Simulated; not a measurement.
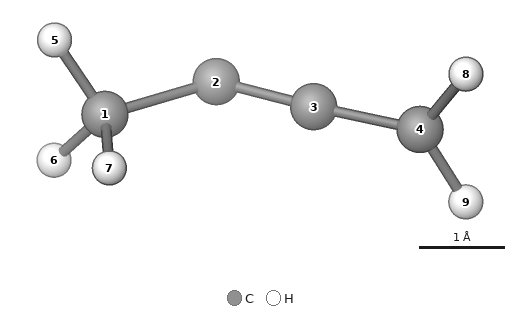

Figure 1. The structure as given in the input (ball-and-stick view, seen at a tilt; atoms are numbered from 1 in the order of the input).

Single-point calculation of C₄H₅ (charge −1)

The run: single-point calculation of C₄H₅, charge −1. Method and program: RKS PBE0-D4/def2-TZVPPD.

The geometry comes from this level: PBE0-D4/def2-TZVPD.

**Output**
```
Functional definition: PBE0
  name "PBE0"
  cite "Adamo & Barone, J. Chem. Phys. 110, 6158 (1999) doi:10.1063/1.478522"
  cite "Perdew, Burke & Ernzerhof, Phys. Rev. Lett. 77, 3865 (1996) doi:10.1103/PhysRevLett.77.3865"
  parent pbe
  parameter a = 0.25
  parameter kappa = 0.804
  parameter beta = 0.06672455060314922
  exchange = (1 - a)*pbe_x(kappa = kappa, mu = beta*pi^2/3) + a*exact_x
  correlation = pbe_c(beta = beta)
991 factors; their error is unknown
mean field evaluation 1: about -4218.8591 eV, gradient 4.2e1 eV
mean field evaluation 2: about -4213.3226 eV, gradient 5.6e1 eV
mean field evaluation 4: about -4223.3166 eV, gradient 5.4e0 eV
mean field evaluation 8: about -4223.3897 eV, gradient 1.5e-1 eV
mean field evaluation 16: about -4223.3851 eV, gradient 7.0e-5 eV
mean field -4223.38506761 eV, -155.2065385215 hartree, gradient 7.0e-5 eV, S^2 0.000000; 0 other end points of the search recorded, 0 dependent functions left out
reference -4223.38510562 eV, -155.2065399182 hartree; 15, 15 occupied and 218, 218 virtual orbitals, 991 factors
Total energy: -4223.51849792 eV, -155.2114419949 hartree
```

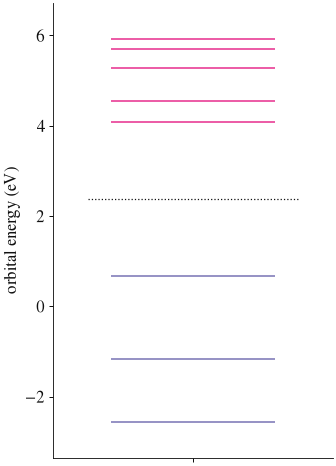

Figure 2. Orbital energies near the frontier; the dotted line parts filled from empty levels, and levels within 0.02 eV of each other stand side by side. Highest filled 0.67 eV, lowest empty 4.09 eV, 3.42 eV apart.

This output came from the following input.

**The input**
```yaml
crystal:
  periodic: [false, false, false]
  atoms:
    - {symbol: C, position_ang: [0.009910, 1.810180, -0.797887]}
    - {symbol: C, position_ang: [-0.810252, 0.599928, -0.513446]}
    - {symbol: C, position_ang: [-0.483675, -0.440024, 0.132822]}
    - {symbol: C, position_ang: [-0.216107, -1.578002, 0.804602]}
    - {symbol: H, position_ang: [0.107287, 1.980894, -1.878824]}
    - {symbol: H, position_ang: [-0.470424, 2.718407, -0.408797]}
    - {symbol: H, position_ang: [1.037134, 1.782347, -0.380203]}
    - {symbol: H, position_ang: [0.181127, -2.457846, 0.302754]}
    - {symbol: H, position_ang: [-0.431090, -1.679131, 1.866366]}
basis:
  gaussian: {orbitals: "def2-TZVPPD.json"}
total_charge: -1
hamiltonian: {xc: pbe0, dispersion: d4}
output: {orbitals: {seedname: orbitals}}
```

Command:
```bash
dft run in.yaml --threads 2 --pin off --events-out ev --progress --plain --max-ram 4352MiB
```

**Summary**

- outcome: converged
- total energy: −4223.5185 eV
- mean-field energy: −4223.3851 eV
- dispersion energy: −0.1334 eV
- SCF solution under orbital rotations: stable
- HOMO: 0.67 eV
- LUMO: 4.09 eV
- hardware: 2 threads of AMD EPYC, 23 GiB of memory available, shared host
- wall time: 1.4 s (CPU time 2.6 s)
- peak memory: 0.5 GiB

**Notes**

The highest filled orbital lies above zero: either the extra electron isn't bound at this level, or the self-interaction error of the functional lifts the level.
